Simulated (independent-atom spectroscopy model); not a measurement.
# Characterising CuIr2S4 on paper

Ahead of a measurement on CuIr2S4, estimate its attenuation of X-rays, its thin-foil X-ray spectrum, its fluorescence spectrum and its X-ray refractive index.

The numbers are computed with independent-atom spectroscopy model (version 2): independent atoms, textbook formulas over atomic cross sections; no chemical shifts or fine structure; level and line energies, yields and scattering factors come from tables.

### 1 What is given

| Quantity | Value |
| --- | --- |
| formula | CuIr2S4 |
| density | 8.101 g/cm³ (from a measured cell) |
| molar mass | 576.22 g/mol |
| atoms per volume | 59.3 per nm³ |

```tsv
element	atoms (%)	mass (%)
Cu	14.3	11.0
Ir	28.6	66.7
S	57.1	22.3
```

### 2 How far X-rays get

Model: mass attenuation by the mixture rule over the Elam, Ravel and Sieber tables (photoabsorption, coherent and incoherent scattering); narrow-beam half-value layer.

Input values:

```json
{
  "elements": ["Cu", "Ir", "S"],
  "counts": [1, 2, 4],
  "density": 8.101,
  "photon_energy": [4.06, 17.48, 30, 40, 59.54, 75.3, 80, 120.0, 140.5, 661.7]
}
```

Units: density in g/cm³, photon_energy in keV.

Values from the result record (blanks as "-"):

```text
status: converged
mass_attenuation [cm^2/g]: [856.25, 76.52, 18.659, 8.7528, 3.1112, 1.7248, 5.8686, 2.1089, 1.4291, 0.093487]
half_value_layer [mm]: [0.00099928, 0.011182, 0.045856, 0.097755, 0.27502, 0.49607, 0.1458, 0.40573, 0.59873, 9.1524]
photo_share [%]: [99.239, 97.467, 94.522, 91.812, 85.881, 80.461, 94.619, 89.989, 87.145, 25.42]
coherent_share [%]: [0.75753, 2.4213, 4.9251, 6.9332, 10.433, 12.873, 3.4253, 4.7677, 5.3155, 4.5103]
incoherent_share [%]: [0.0037032, 0.11127, 0.55275, 1.2552, 3.6856, 6.6661, 1.9556, 5.2429, 7.5397, 70.07]
```

With the share that passes 1 mm:

```tsv
energy (keV)	μ/ρ (cm²/g)	μ (1/cm)	half-value layer (mm)	through 1 mm
4.060	856	6940	9.99e-04	< 1e-13
17.48	76.5	620	0.0112	< 1e-13
30.00	18.7	151	0.0459	2.7e-07
40.00	8.75	70.9	0.0978	8.3e-04
59.54	3.11	25.2	0.275	0.080
75.30	1.72	14.0	0.496	0.25
80.00	5.87	47.5	0.146	0.0086
120.0	2.11	17.1	0.406	0.18
140.5	1.43	11.6	0.599	0.31
661.7	0.0935	0.757	9.15	0.93
```

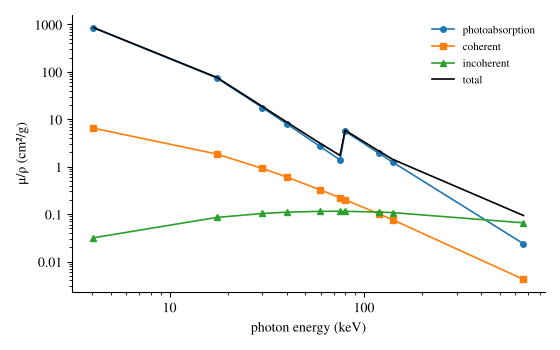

Mass attenuation by process at the energies asked; the lines only join the points, and edges between them don't show.

### 3 X-ray lines from a thin foil

Model: thin-foil X-ray emission: photons = atoms x relativistic binary-encounter-Bethe cross section (averaged denominator) with Coster-Kronig feeding x tabulated yield and branching; no absorption or detector response; main K, L (from Ca) and M (from Gd) lines over 0.5 percent, close pairs merged.

Input values:

```json
{
  "elements": ["Cu", "Ir", "S"],
  "counts": [1, 2, 4],
  "density": 8.101,
  "beam_energy": 120.0,
  "range_end": 20
}
```

Units: density in g/cm³, beam_energy in keV, range_end in keV.

Values from the result record (blanks as "-"):

```text
status: converged
line_element: ["Cu", "Cu", "Cu", "Cu", "Ir", "Ir", "S", "S", "Cu", "Ir", "Cu", "Ir", "Ir", "Ir", "Ir", "Ir", "Ir", "Ir", "Ir", "Ir"]
line_name: ["Ll", "La1+2", "Lb1", "Lb3+4", "Ma1+2", "Mb", "Ka1+2", "Kb1+3", "Ka1+2", "Ll", "Kb1+3", "La1+2", "Lb4", "Lb6", "Lb1", "Lb3", "Lb2+15", "Lg1", "Lg2", "Lg3"]
line_energy [keV]: [0.8113, 0.9295, 0.9494, 1.0225, 1.9792, 2.0521, 2.3074, 2.464, 8.0411, 8.0415, 8.9053, 9.1671, 10.51, 10.525, 10.708, 10.868, 10.919, 12.513, 12.841, 12.924]
line_intensity [% of strongest]: [1.7036, 27.387, 7.0352, 1.3799, 85.844, 33.215, 100.0, 6.174, 23.727, 2.348, 3.1759, 48.553, 3.0351, 0.57428, 17.958, 3.6234, 8.869, 3.4629, 0.75923, 0.97027]
```

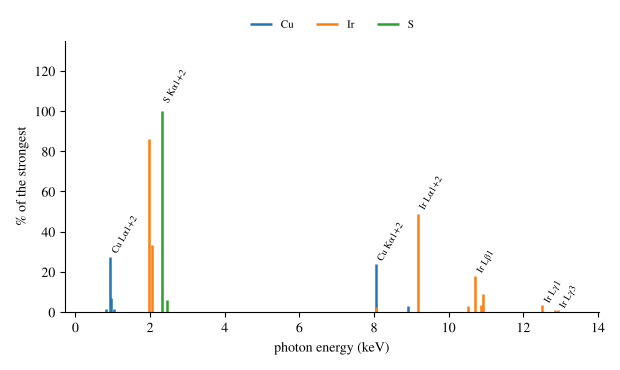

Stick spectrum (EDX), without widths or background.

### 4 X-ray fluorescence of a thick sample

Model: primary fluorescence of a thick sample under monochromatic X-rays (Sherman equation, cascade cross sections of xraylib); no secondary enhancement or detector response; lines over 1 keV and 0.3 percent, close pairs merged; depth is the 1/e depth of the way in and out.

Input values:

```json
{
  "elements": ["Cu", "Ir", "S"],
  "counts": [1, 2, 4],
  "density": 8.101,
  "photon_energy": 59.54,
  "incidence_angle": 90,
  "take_off_angle": 30
}
```

Units: density in g/cm³, photon_energy in keV, incidence_angle in degrees, take_off_angle in degrees.

Values from the result record (blanks as "-"):

```text
status: converged
line_element: ["Ir", "Ir", "Cu", "Ir", "Cu", "Ir", "Ir", "Ir", "Ir", "Ir", "Ir", "Ir", "Ir", "Ir", "Ir"]
line_name: ["Ma1+2", "Mb", "Ka1+2", "Ll", "Kb1+3", "La1+2", "Ln", "Lb4", "Lb6", "Lb1", "Lb3", "Lb2+15", "Lg1", "Lg2", "Lg3"]
line_energy [keV]: [1.9792, 2.0521, 8.0411, 8.0415, 8.9053, 9.1671, 9.6504, 10.51, 10.525, 10.708, 10.868, 10.919, 12.513, 12.841, 12.924]
line_intensity [% of strongest]: [2.1686, 0.84645, 19.835, 4.2574, 3.4435, 100.0, 1.7394, 23.933, 1.67, 83.862, 31.089, 28.291, 12.158, 3.8547, 5.004]
line_depth [um]: [0.59501, 0.55406, 4.0054, 4.006, 5.1952, 4.5504, 5.1703, 6.4013, 6.4248, 6.7098, 6.9652, 7.0477, 5.0448, 4.1216, 4.1867]
```

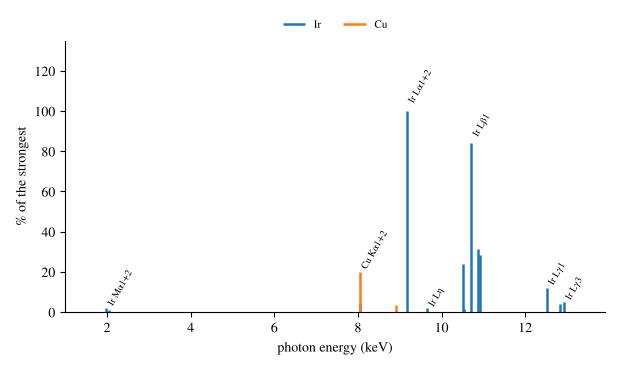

Stick spectrum (XRF); heights are relative areas.

### 5 X-ray refractive index

Model: refractive index n = 1 - delta + i beta from Henke atomic scattering factors, independent atoms (rough under about 100 eV); 1/e length of the intensity, critical angle sqrt(2 delta) where beta is under 0.3 delta.

Input values:

```json
{
  "elements": ["Cu", "Ir", "S"],
  "counts": [1, 2, 4],
  "density": 8.101,
  "photon_energy": [91.84, 93.2, 183.3, 473.0, 676.8, 713.0, 4510.8, 4650.0, 6930.3, 17479.3]
}
```

Units: density in g/cm³, photon_energy in eV.

Values from the result record (blanks as "-"):

```text
status: converged
delta: [0.039671, 0.03835, 0.0081791, 0.0035992, 0.0020705, 0.0018898, 6.8727e-05, 6.4783e-05, 2.9132e-05, 4.6855e-06]
beta: [0.019919, 0.019224, 0.013498, 0.0022433, 0.00091205, 0.00079386, 1.1831e-05, 1.0625e-05, 2.5429e-06, 3.3799e-07]
attenuation_length [um]: [0.053933, 0.055067, 0.039876, 0.092985, 0.15984, 0.17431, 1.8488, 1.997, 5.5985, 16.701]
critical_angle [deg]: ["-", "-", "-", "-", "-", "-", 0.67174, 0.65218, 0.43735, 0.17539]
electron_density [1/A^3]: 2.0912
```

As a table, with the wavelength and the ratio β/δ:

```tsv
energy (eV)	λ (nm)	δ	β	β/δ	1/e length (μm)
91.840	13.50	0.0397	0.0199	0.50	0.0539
93.200	13.30	0.0383	0.0192	0.50	0.0551
183.30	6.764	0.00818	0.0135	1.7	0.0399
473.00	2.621	0.00360	0.00224	0.62	0.0930
676.80	1.832	0.00207	9.12e-04	0.44	0.160
713.00	1.739	0.00189	7.94e-04	0.42	0.174
4510.8	0.2749	6.87e-05	1.18e-05	0.17	1.85
4650.0	0.2666	6.48e-05	1.06e-05	0.16	2.00
6930.3	0.1789	2.91e-05	2.54e-06	0.087	5.60
17479	0.07093	4.69e-06	3.38e-07	0.072	16.7
```

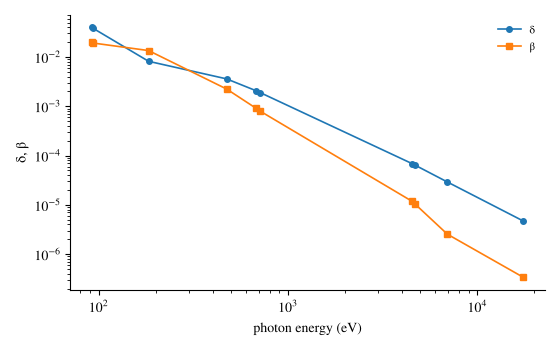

δ and β at the energies asked; the lines only join the points, and edges between them don't show.

### 6 What came out

| quantity | value |
| --- | --- |
| half-value layer at 4.060 and 661.7 keV | 9.99e-04 and 9.15 mm |
| strongest thin-foil line | S Kα1+2, 2.307 keV |
| strongest fluorescence line | Ir Lα1+2, 9.167 keV |
| depth of that line | 4.55 μm |
| δ, β at 17479 eV | 4.69e-06, 3.38e-07 |
| 1/e length at 17479 eV | 16.7 μm |
| critical angle there | 0.175° |

In words: Compton scattering overtakes photoabsorption between 140.5 and 661.7 keV. μ/ρ rises across an edge between 75.3 and 80 keV. In the thin-foil spectrum the strongest is S Kα1+2 at 2.307 keV; Ir gives 55 % of the summed signal with 29 % of the atoms. Ir Mα1+2 follows closely at 86 %. Cu Kα1+2 and Ir Lℓ lie only 0.45 eV apart and may overlap. The strongest feature of the fluorescence is Ir Lα1+2 at 9.167 keV. With 29 % of the atoms, Ir carries 93 % of the listed signal. Ir Lβ1 follows closely at 84 %. S shows nothing within the model's range and threshold. The 1/e length at 17479 eV is 310 times that at 91.84 eV. Bonding is absent from the model, so shifts and fine structure near edges are missing.
